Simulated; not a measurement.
# 1H-MoS₂ monolayer stretched by 4 %: density of states by element and shell

1H-MoS₂ monolayer stretched by 4 %, with a = 3.296 Å in the plane. Calculated with the PBEsol functional (a plane-wave cutoff of 420 eV and 12 × 12 × 1 k-points). The curves are smoothed (Gaussian, σ = 0.15 eV). Zero is the top of the valence band.

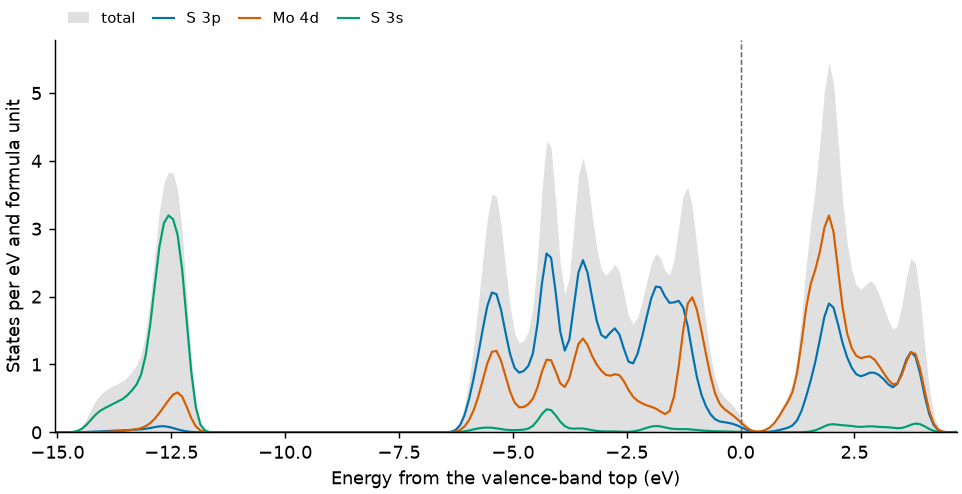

**Which shell makes up most of the top of the valence band?** Mainly Mo 4d (70 %) with S 3p (25 %), counted over the uppermost 1 eV.

**What are the lowest empty states made of?** Mostly Mo 4d (64 %) with S 3p (31 %), counted over 1.5 eV from the edge.

**Which shell gives the states between −14.5 and −12.0 eV, and how many electrons per formula unit do they hold?** Mostly S 3s (78 %) with Mo 4d (10 %); 4 electrons.

PBEsol as a rule gives too small a gap.

Measured cost: 17 s on 4 threads of Intel Xeon at 2.50GHz (Skylake/Cascade Lake), shared host (SCF, states at listed k-points and DOS, PBEsol, MoS2, 3 atoms, k-mesh 12×12×1, cutoff 420 eV).
